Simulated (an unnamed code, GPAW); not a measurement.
# Polarisability and absorbance of two-dimensional IrSI (model structure)

Wanted: the polarisability per area and the absorbance of a IrSI (model structure) sheet. The structure is a model built here, which may or may not match a known phase. The cell is first relaxed with the unnamed code.

Main program and level: GPAW 26.7.0; DFT, RPBE, plane-wave PAW (GPAW data sets), scalar-relativistic, RPA, optical limit.

**1. The starting structure**

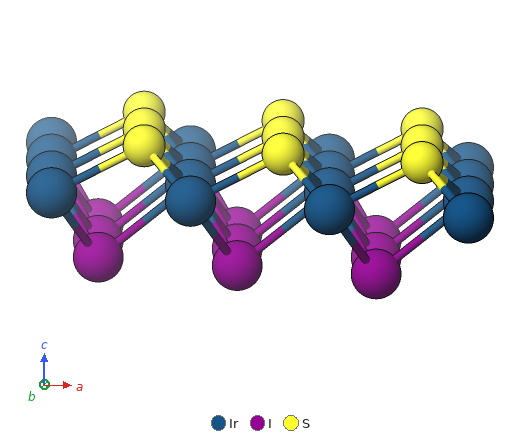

The cell as given, nearly edge on (iridium blue, iodine purple, sulfur yellow). 3×3×1 cells are drawn. Some periodic images of atoms are drawn too.

The cell holds 3 atoms: 1 Ir, 1 I and 1 S. Its edges and angles: a = 3.680 Å, b = 3.680 Å, c = 29.319 Å, α = 90.0°, β = 90.0°, γ = 120.0°. All Co replaced by Ir in a single layer of CoSI. Vacuum lies along c. The height across the vacuum is the one that the program set for its solve, not the one typed.

**2. Relaxation**

Spectra hang on bond lengths, so the cell is first brought to its minimum.

This step: DFT, RPBE, plane-wave PAW, default files, scalar-relativistic, relaxation (unnamed code).

Input file input.yaml:

```yaml
crystal:
  lattice:
    - [3.67985671, 0.0, 0.0]
    - [-1.841804, 3.18576576, 0.0]
    - [0.0, 0.0, 18.66226539]
  atoms:
    - { symbol: Ir, position: [0.0, 0.0, 0.51584823] }
    - { symbol: I, position: [0.33589816, 0.66410184, 0.42607001] }
    - { symbol: S, position: [0.66656581, 0.33343419, 0.57392999] }
  periodic: [true, true, false]
kpoints:
  mp_grid: { grid: [7, 7, 1] }
scf:
  occupations: { method: fermi_dirac, width: 0.05 }
hamiltonian:
  xc: rpbe
output:
  forces: true
  stress: true
relax:
  f_tol: 0.02
  max_steps: 50
  cell: {}
```

Launch:

```
$ dft run input.yaml --threads 1 --pin off --max-ram 4096MiB --backend cpu --events-out ev --progress --plain --runs-dir out
```

Numbers of over 12 decimals in the logs are rounded to 6 here.

The log of the run:

```text
Warning: crystal.periodic: the lattice vector that does not repeat stood 0.000° off the slab's normal, 18.662 Å along it as the deck builds it. The run solves the slab on a vector along the normal, 29.319 Å long, with every atom where it was (on the deck's vector they left 15.90 Å outside them, and the widest stretch free of ions among them is 1.68 Å). A fractional position that the run reports is one of the run's ce [...]
crystal.periodic: the lattice vector that does not repeat stood 0.000° off the slab's normal, 18.662 Å along it as the deck builds it. The run solves the slab on a vector along the normal, 29.319 Å long, with every atom where it was (on the deck's vector they left 15.90 Å outside them, and the widest stretch free of ions among them is 1.68 Å). A fractional position that the run reports is one of the run's cell, which [...]
Engine: dft, aarch64-unknown-linux-gnu
Pseudopotentials: kind: paw
Pseudopotential: Ir, paw, valence charge 17, recommended cutoff 420 eV (normal), Ir.paw
Pseudopotential: I, paw, valence charge 17, recommended cutoff 420 eV (normal), I.paw
Pseudopotential: S, paw, valence charge 6, recommended cutoff 420 eV (normal), S.paw
Functional definition: RPBE
  parameter kappa = 0.804
  parameter beta = 0.066725
  exchange = rpbe_x(kappa = kappa, mu = beta*pi^2/3)
  correlation = pbe_c(beta = beta)
Crystal: 3 atoms, lattice volume = 343.709 Å³
Basis set: ecut = 420 eV, 6733 PW (Γ), exchange–correlation on 50×50×400 points (8 copies of the dense FFT grid, shifted against one another)
Bands: 24, of which v1, the nominal top of the filled ones, is band 20 counted from 1 (19 counted from 0)
Symmetry: 2 space group operations
Space group: Cm (ITA 8), of the structure as read, at distance tolerance 7.0e-5 Å
k-points: 16 of 49 (time reversal used)
Non-local potential: Ir, projectors of the file, l = 0: 3, l = 1: 2, l = 2: 2, l = 3: 1
Non-local potential: I, projectors of the file, l = 0: 2, l = 1: 2, l = 2: 2, l = 3: 2
Non-local potential: S, projectors of the file, l = 0: 2, l = 1: 2, l = 2: 2
PAW form: soft (Blöchl's): semilocal exchange-correlation on the pseudo side does not see the compensation charge
PAW frozen core: Ir, regenerated for the run's functional, and the local potential with it (the file was generated under x = pbe(κ = 0.804, μ = 0.219515), c = pbe(β = 0.066725))
PAW frozen core: I, regenerated for the run's functional, and the local potential with it (the file was generated under x = pbe(κ = 0.804, μ = 0.219515), c = pbe(β = 0.066725))
PAW frozen core: S, regenerated for the run's functional, and the local potential with it (the file was generated under x = pbe(κ = 0.804, μ = 0.219515), c = pbe(β = 0.066725))
PAW one-centre angular grid: Ir, 590 points (default); XC on 64 Gauss nodes
PAW one-centre angular grid: I, 590 points (default); XC on 64 Gauss nodes
PAW one-centre angular grid: S, 110 points (default); XC on 64 Gauss nodes
Initial density: superposition of atomic densities (neutral atoms: chi_scale 0, normalization atom), corrected by the library's trained network
Initial wavefunctions: pseudopotential atomic-orbital guess
Functional: x = rpbe, c = pbe(β = 0.066725)
SCF iter   1: F=—  HF=-20376.428746 eV  |F-HF|=—  |Δ(HF+E_count)|=         —  Δρ=2.97e-3  dr2=3.83e-2  ethr=1.77e-3  ⟨swp⟩=14.9  Hψ=3305  notcnv=0
preconditioner: auto → none  [insulator: Δε(μ)=0.690 eV  Ē_g=8.387 eV  σ=0.050 eV  W_gap=1.00  n_scr=16 (ndim 8)  ℏωp=9.4 eV  f_vac=0.774  D(μ)=0.01/eV (n_scr^D=0)  ε∞_Penn≈2.3]
SCF iter   2: F=—  HF=-20376.457082 eV  |F-HF|=—  |Δ(HF+E_count)|=   2.83e-2  Δρ=3.44e-3  dr2=3.14e-1  ethr=9.57e-5  ⟨swp⟩=5.0  Hψ=1214  notcnv=0
SCF iter   3: F=—  HF=-20376.434243 eV  |F-HF|=—  |Δ(HF+E_count)|=   2.28e-2  Δρ=1.52e-3  dr2=7.40e-2  ethr=9.57e-5  ⟨swp⟩=5.1  Hψ=1101  notcnv=0
SCF iter   4: F=—  HF=-20376.428083 eV  |F-HF|=—  |Δ(HF+E_count)|=   6.16e-3  Δρ=7.68e-4  dr2=4.27e-3  ethr=9.57e-5  ⟨swp⟩=3.1  Hψ=608  notcnv=0
SCF iter   5: F=—  HF=-20376.427975 eV  |F-HF|=—  |Δ(HF+E_count)|=   1.08e-4  Δρ=3.28e-4  dr2=1.92e-4  ethr=1.07e-5  ⟨swp⟩=3.0  Hψ=633  notcnv=0
SCF iter   6: F=—  HF=-20376.428165 eV  |F-HF|=—  |Δ(HF+E_count)|=   1.89e-4  Δρ=1.20e-4  dr2=2.53e-5  ethr=4.80e-7  ⟨swp⟩=3.1  Hψ=780  notcnv=0
SCF iter   7: F=—  HF=-20376.428214 eV  |F-HF|=—  |Δ(HF+E_count)|=   4.93e-5  Δρ=2.37e-5  dr2=4.86e-6  ethr=6.32e-8  ⟨swp⟩=3.4  Hψ=884  notcnv=0
SCF iter   8: F=—  HF=-20376.428214 eV  |F-HF|=—  |Δ(HF+E_count)|=   4.13e-7  Δρ=7.16e-6  dr2=1.70e-7  ethr=1.21e-8  ⟨swp⟩=2.9  Hψ=664  notcnv=0
SCF iter   9: F=-20376.428215 eV  HF=-20376.428215 eV  |F-HF|=2.22e-8  |Δ(HF+E_count)|=   2.03e-7  Δρ=1.65e-6  dr2=6.39e-9  ethr=2.50e-10  ⟨swp⟩=7.1  Hψ=1853  notcnv=0
SCF 1 converged in 9 iterations: F = -20376.428215 eV  dr2 = 6.39e-9
  greatest PAW one-centre occupation: 1.000 electrons in one spin orbital (limit 2), on the Ir atom at site 0 (counted from 0), in its partial waves of l = 0
relax step   1: F+E_penalty+E_count = -20376.42821467 eV  Δ(F+E_penalty+E_count) = +0.000e0 eV  max|allowed force component| = 8.827e-1 eV/Å  Δτ_max = 0.0000 Å  P = +2.442 N/m  Ω = 343.709 Å³  fix = [c, alpha, beta]  reactions: c +0.000 N/m; alpha +0.000, beta +0.000 N/m/rad  (9 SCF iters, dr2 threshold 1.00e-7 eV, accepted)
Crystal: 3 atoms, lattice volume = 343.349 Å³
Initial density: handed on by an earlier stage of this run
Initial wavefunctions: those handed on with the density
iter 1 solved again at ethr=9.62e-4 eV; its pass at ethr=3.10e-3 eV (dr2=3.85e-1 eV) is discarded
SCF iter   1: F=—  HF=-20376.472557 eV  |F-HF|=—  |Δ(HF+E_count)|=         —  Δρ=5.49e-3  dr2=3.77e-1  ethr=9.62e-4  ⟨swp⟩=1.9  Hψ=2926  notcnv=0
preconditioner: auto → none  [insulator: Δε(μ)=0.897 eV  Ē_g=7.960 eV  σ=0.050 eV  W_gap=1.00  n_scr=16 (ndim 8)  ℏωp=9.4 eV  f_vac=0.765  D(μ)=0.00/eV (n_scr^D=0)  ε∞_Penn≈2.4]
SCF iter   2: F=—  HF=-20377.126351 eV  |F-HF|=—  |Δ(HF+E_count)|=   6.54e-1  Δρ=1.41e-2  dr2=9.74e0  ethr=9.43e-4  ⟨swp⟩=6.2  Hψ=1364  notcnv=0  recentre
SCF iter   3: F=—  HF=-20376.444073 eV  |F-HF|=—  |Δ(HF+E_count)|=   6.82e-1  Δρ=3.88e-3  dr2=1.04e-1  ethr=9.43e-4  ⟨swp⟩=5.1  Hψ=1025  notcnv=0
SCF iter   4: F=—  HF=-20376.435411 eV  |F-HF|=—  |Δ(HF+E_count)|=   8.66e-3  Δρ=2.54e-3  dr2=1.24e-2  ethr=2.59e-4  ⟨swp⟩=2.8  Hψ=600  notcnv=0
SCF iter   5: F=—  HF=-20376.436105 eV  |F-HF|=—  |Δ(HF+E_count)|=   6.94e-4  Δρ=8.82e-4  dr2=5.86e-3  ethr=3.09e-5  ⟨swp⟩=3.1  Hψ=814  notcnv=0
SCF iter   6: F=—  HF=-20376.435343 eV  |F-HF|=—  |Δ(HF+E_count)|=   7.62e-4  Δρ=3.19e-4  dr2=1.30e-3  ethr=1.47e-5  ⟨swp⟩=2.8  Hψ=668  notcnv=0
[...]
iter 1 solved again at ethr=1.72e-4 eV; its pass at ethr=3.10e-3 eV (dr2=6.87e-2 eV) is discarded
SCF iter   1: F=—  HF=-20376.487875 eV  |F-HF|=—  |Δ(HF+E_count)|=         —  Δρ=2.55e-3  dr2=7.04e-2  ethr=1.72e-4  ⟨swp⟩=2.6  Hψ=2879  notcnv=0
preconditioner: auto → none  [insulator: Δε(μ)=0.781 eV  Ē_g=8.188 eV  σ=0.050 eV  W_gap=1.00  n_scr=16 (ndim 8)  ℏωp=9.4 eV  f_vac=0.772  D(μ)=0.00/eV (n_scr^D=0)  ε∞_Penn≈2.3]
SCF iter   2: F=—  HF=-20376.589391 eV  |F-HF|=—  |Δ(HF+E_count)|=   1.02e-1  Δρ=5.14e-3  dr2=1.21e0  ethr=1.72e-4  ⟨swp⟩=6.2  Hψ=1139  notcnv=0  recentre
SCF iter   3: F=—  HF=-20376.482130 eV  |F-HF|=—  |Δ(HF+E_count)|=   1.07e-1  Δρ=1.70e-3  dr2=1.64e-2  ethr=1.72e-4  ⟨swp⟩=5.5  Hψ=1173  notcnv=0
SCF iter   4: F=—  HF=-20376.480667 eV  |F-HF|=—  |Δ(HF+E_count)|=   1.46e-3  Δρ=8.08e-4  dr2=2.61e-3  ethr=4.10e-5  ⟨swp⟩=2.2  Hψ=523  notcnv=0
SCF iter   5: F=—  HF=-20376.480399 eV  |F-HF|=—  |Δ(HF+E_count)|=   2.69e-4  Δρ=3.03e-4  dr2=1.95e-4  ethr=6.52e-6  ⟨swp⟩=3.6  Hψ=703  notcnv=0
SCF iter   6: F=—  HF=-20376.480342 eV  |F-HF|=—  |Δ(HF+E_count)|=   5.64e-5  Δρ=1.14e-4  dr2=1.24e-4  ethr=4.87e-7  ⟨swp⟩=3.5  Hψ=795  notcnv=0
SCF iter   7: F=—  HF=-20376.480332 eV  |F-HF|=—  |Δ(HF+E_count)|=   9.81e-6  Δρ=4.54e-5  dr2=1.10e-5  ethr=3.11e-7  ⟨swp⟩=1.6  Hψ=414  notcnv=0
SCF iter   8: F=—  HF=-20376.480333 eV  |F-HF|=—  |Δ(HF+E_count)|=   6.21e-7  Δρ=1.08e-5  dr2=7.96e-7  ethr=2.76e-8  ⟨swp⟩=2.9  Hψ=728  notcnv=0
SCF iter   9: F=-20376.480333 eV  HF=-20376.480333 eV  |F-HF|=1.76e-7  |Δ(HF+E_count)|=   9.85e-8  Δρ=5.71e-6  dr2=2.06e-7  ethr=7.50e-10  ⟨swp⟩=7.0  Hψ=1753  notcnv=0
SCF 3 converged in 9 iterations: F = -20376.480333 eV  dr2 = 2.06e-7
relax step   3: F+E_penalty+E_count = -20376.48033267 eV  Δ(F+E_penalty+E_count) = -4.520e-2 eV  max|allowed force component| = 3.900e-2 eV/Å  Δτ_max = 0.0742 Å  P = -0.314 N/m  Ω = 345.271 Å³  energy of the carried Pulay correction = -6.225e-5 eV  fix = [c, alpha, beta]  reactions: c -0.000 N/m; alpha +0.000, beta -0.000 N/m/rad  (9 SCF iters, dr2 threshold 3.00e-7 eV, accepted)
[...]
relax step   4: F+E_penalty+E_count = -20376.48082738 eV  Δ(F+E_penalty+E_count) = -4.947e-4 eV  max|allowed force component| = 2.627e-2 eV/Å  Δτ_max = 0.0033 Å  P = -0.039 N/m  Ω = 344.212 Å³  energy of the carried Pulay correction = -2.007e-5 eV  fix = [c, alpha, beta]  reactions: c -0.000 N/m; alpha +0.000, beta -0.000 N/m/rad  (6 SCF iters, dr2 threshold 1.75e-7 eV, accepted)
[...]
relax step   5: F+E_penalty+E_count = -20376.48089256 eV  Δ(F+E_penalty+E_count) = -6.518e-5 eV  max|allowed force component| = 2.114e-2 eV/Å  Δτ_max = 0.0019 Å  P = -0.029 N/m  Ω = 343.948 Å³  energy of the carried Pulay correction = -9.542e-6 eV  fix = [c, alpha, beta]  reactions: c -0.000 N/m; alpha +0.000, beta -0.000 N/m/rad  (6 SCF iters, dr2 threshold 4.31e-8 eV, accepted)
[...]
relax step   6: F+E_penalty+E_count = -20376.48098555 eV  Δ(F+E_penalty+E_count) = -9.299e-5 eV  max|allowed force component| = 7.397e-4 eV/Å  Δτ_max = 0.0048 Å  P = +0.002 N/m  Ω = 343.279 Å³  energy of the carried Pulay correction = +1.717e-5 eV  fix = [c, alpha, beta]  reactions: c +0.000 N/m; alpha -0.000, beta +0.000 N/m/rad  (7 SCF iters, dr2 threshold 2.79e-8 eV, accepted)
Initial wavefunctions: pseudopotential atomic-orbital guess (no wavefunctions were taken with the density)
iter 1 solved again at ethr=6.77e-7 eV; its pass at ethr=3.10e-3 eV (dr2=2.71e-4 eV) is discarded
SCF iter   1: F=—  HF=-20376.481037 eV  |F-HF|=—  |Δ(HF+E_count)|=         —  Δρ=3.47e-6  dr2=1.17e-8  ethr=6.77e-7  ⟨swp⟩=5.0  Hψ=4758  notcnv=0
eigensolver tolerance schedule: the retry pair's looser diagonalisation over-reported the residual by 23068.96 of it (diagonalisation noise at an unbounded share of the residual, at the tolerance the schedule requests for it); recorded, not acted on — ethr = c·dr2/N_el stays at c = 1.0e-1
preconditioner: auto → none  [insulator: Δε(μ)=0.766 eV  Ē_g=8.196 eV  σ=0.050 eV  W_gap=1.00  n_scr=16 (ndim 8)  ℏωp=9.4 eV  f_vac=0.771  D(μ)=0.01/eV (n_scr^D=0)  ε∞_Penn≈2.3]
SCF iter   2: F=—  HF=-20376.480965 eV  |F-HF|=—  |Δ(HF+E_count)|=   7.26e-5  Δρ=1.67e-6  dr2=8.65e-9  ethr=2.93e-11  ⟨swp⟩=6.2  Hψ=1561  notcnv=0
SCF iter   3: F=—  HF=-20376.480965 eV  |F-HF|=—  |Δ(HF+E_count)|=   5.65e-9  Δρ=1.55e-6  dr2=6.73e-8  ethr=2.16e-11  ⟨swp⟩=3.6  Hψ=752  notcnv=0  recentre
SCF iter   4: F=—  HF=-20376.480965 eV  |F-HF|=—  |Δ(HF+E_count)|=   5.06e-9  Δρ=7.94e-7  dr2=6.88e-9  ethr=2.16e-11  ⟨swp⟩=3.0  Hψ=599  notcnv=0
SCF iter   5: F=—  HF=-20376.480965 eV  |F-HF|=—  |Δ(HF+E_count)|=  2.22e-10  Δρ=2.85e-7  dr2=1.77e-10  ethr=1.72e-11  ⟨swp⟩=2.1  Hψ=475  notcnv=0
SCF iter   6: F=—  HF=-20376.480965 eV  |F-HF|=—  |Δ(HF+E_count)|=  2.55e-11  Δρ=1.56e-7  dr2=6.16e-11  ethr=1.00e-12  ⟨swp⟩=3.1  Hψ=648  notcnv=0
SCF iter   7: F=-20376.480965 eV  HF=-20376.480965 eV  |F-HF|=3.64e-11  |Δ(HF+E_count)|=  2.18e-11  Δρ=8.73e-8  dr2=1.31e-11  ethr=1.00e-12  ⟨swp⟩=8.5  Hψ=2499  notcnv=0
SCF 7 converged in 7 iterations: F = -20376.480965 eV  dr2 = 1.31e-11
relax step   7: F+E_penalty+E_count = -20376.48096463 eV  Δ(F+E_penalty+E_count) = +2.092e-5 eV  max|allowed force component| = 8.266e-4 eV/Å  Δτ_max = 0.0000 Å  P = +0.001 N/m  Ω = 343.279 Å³  fix = [c, alpha, beta]  reactions: c +0.000 N/m; alpha -0.000, beta +0.000 N/m/rad  stress off target by 1.56e-3 N/m on what of the cell is left free  SCF on the basis re-selected at this cell (its energy is not comparable with the rows above)  (7 SCF iters)
basis re-selected at this cell: Δ(F+E_penalty+E_count) = +2.092e-5 eV, ΔP = -0.000 N/m vs the last step (what re-selecting the basis moved, of the pressure what is left beyond the Pulay correction that the steps carried, after the strain that the cell walked since its last selection, with what the two solves' SCF thresholds leave and, on support functions, any second-order correction that the steps lacked; it is no m [...]
SCF converged after 7 iterations
Free energy (F): -20376.480965 eV
Harris-Foulkes:  -20376.480965 eV  (|F-HF|=3.64e-11)
Internal energy: -20376.480852 eV  (E = F + TS)
E sigma→0 (E₀):  -20376.480908 eV
Entropy (-TS):   -0.000113 eV (-0.038 meV/atom)
Fermi energy:    -4.481764 eV
--- Per-component energies (eV) ---
  E_band       = -1240.589061
  E_kinetic    = 918.150102
  E_local      = -77018.370453  (includes V_loc(G=0)·N_el)
  E_nonlocal   = 9.188305
  E_hartree    = 38008.039292
  E_xc         = -492.384323
  E_vxc        = -513.907952  (∫ρ·V_xc dr)
  E_paw        = -14665.576570  (= ΣΔE_a)
  E_vpaw       = -651.727765  (= ΣTr[D̂ρ^β])
  E_aug_tail   = 0.000045  (compensation charges beyond the density's cutoff)
  E_ewald      = 32864.602094
  E_core_change = -0.129344  (= ΣΔE_core)
  E_smearing   = -0.000113  (= −TS)
  E_closure    = 0.000000  (closes the sum)
  Σ components = -20376.480965   (vs F -20376.480965, Δ=0.00e0)
--- Forces (eV/Å), atoms counted from 1 ---
  atom   1  Ir     0.00001161    -0.00000670     0.00045871
  atom   2  I      0.00029762    -0.00017171    -0.00082651
  atom   3  S     -0.00030929     0.00017844     0.00036803
  max |Σ_I F_I| component: 2.26e-7 eV/Å
--- 2D stress c σ (N/m, compression-positive) ---
        0.001442      -0.000206      -0.000000
       -0.000206       0.001203       0.000000
       -0.000000       0.000000       0.000000
  P = ½ c Tr σ = 0.0013 N/m
--- Relaxed structure (6 steps of the walk, 6 accepted, 1 SCFs on fresh bases) ---
  F+E_penalty+E_count = -20376.48096463 eV   max|allowed force component| = 8.266e-4 eV/Å   (the final SCF, on the basis selected at the relaxed cell)
  cell:  # Å, volume = 343.2795 Å³
    - [3.676947, 0.001054, 0]
    - [-1.839435, 3.183774, 0]
    - [0, 0, 29.318804]
  atoms:
    - { symbol: Ir, position: [0.00082451, -0.00082451, 0.329076] }
    - { symbol: I, position: [0.334141, 0.665859, 0.268180] }
    - { symbol: S, position: [0.667499, 0.332501, 0.367625] }
```

It took 70 s on 1 thread of Arm Neoverse V2, shared host; peak memory 0.51 GiB.

With the open boundary the program solves in a cell lengthened to 29.3 Å along the normal; volumes below are of that cell.

Step by step:

```
step  energy less that of the first step (eV)  largest force component (eV/Å)  volume (Å³)
   1                                   0.0000                          0.8827       343.71
   2                                  -0.0069                          0.9329       343.35
   3                                  -0.0521                          0.0390       345.27
   4                                  -0.0526                          0.0263       344.21
   5                                  -0.0527                          0.0211       343.95
   6                                  -0.0528                          0.0007       343.28
  7*                                  -0.0527                          0.0008       343.28
```

Relaxation steps marked * repeat the geometry before them on a plane-wave basis chosen anew for their cell, so energy and pressure can jump there.

Forces are held to the 2 operations that the run works with; a distortion that breaks them can't arise in this run.

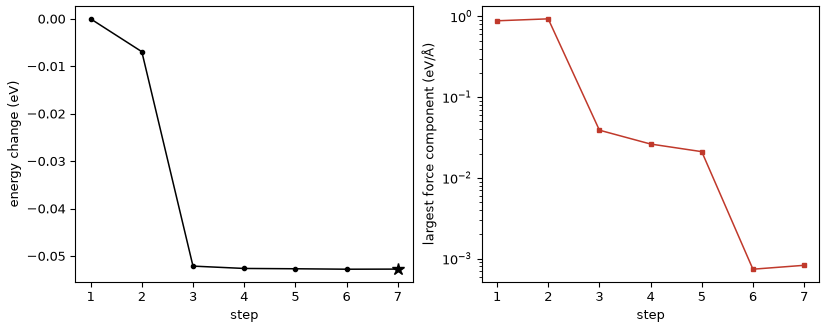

Energy and largest force along the relaxation. Stars mark steps on a basis chosen anew.

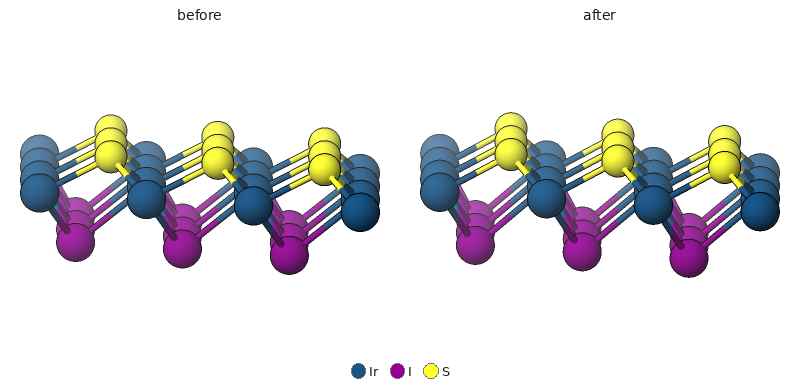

The structure before and after the relaxation, drawn at the same scale.

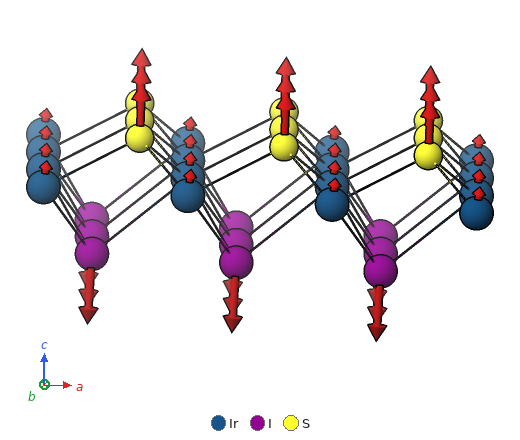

Displacements in the relaxation, exaggerated, measured against the changing cell; the longest in the cell stands for 0.09 Å. 3×3×1 cells are drawn. Some periodic images of atoms are drawn too.

```
cell as run  before   after  change
      a (Å)   3.680   3.677  -0.1 %
      b (Å)   3.680   3.677  -0.1 %
      γ (°)  120.03  120.00  -0.0 %
```

The atoms that moved most (Å, along periodic axes as changes of fractional coordinates times the final cell, across vacuum about the mean position):

| atom | dx | dy | dz | length |
| --- | --- | --- | --- | --- |
| I2 | -0.010 | 0.006 | -0.089 | 0.089 |
| S3 | 0.005 | -0.003 | 0.068 | 0.068 |
| Ir1 | 0.005 | -0.003 | 0.021 | 0.022 |

Final coordinates:

```
Ir I S
1.0
     3.67695    0.00105    0.00000
    -1.83944    3.18377    0.00000
     0.00000    0.00000   29.31880
Ir I S
1 1 1
Direct
  0.00082 0.99918 0.32908
  0.33414 0.66586 0.26818
  0.66750 0.33250 0.36763
```

The relaxation ends with a largest force component of 8.3e-4 eV/Å.

(Continued in part 2 of 2.)

[Machine, clock and banner lines and Python warnings are left out of the logs.]

[Logs are printed without paths, hosts, clocks, repeated set-up lines and the standing remarks that a program may print on its own settings, such as how far it seeks lower states.]

[Hosts, paths, dates, database ids (printed as entryN), source tags and the programs' standing remarks are cut or masked in the printed files.]
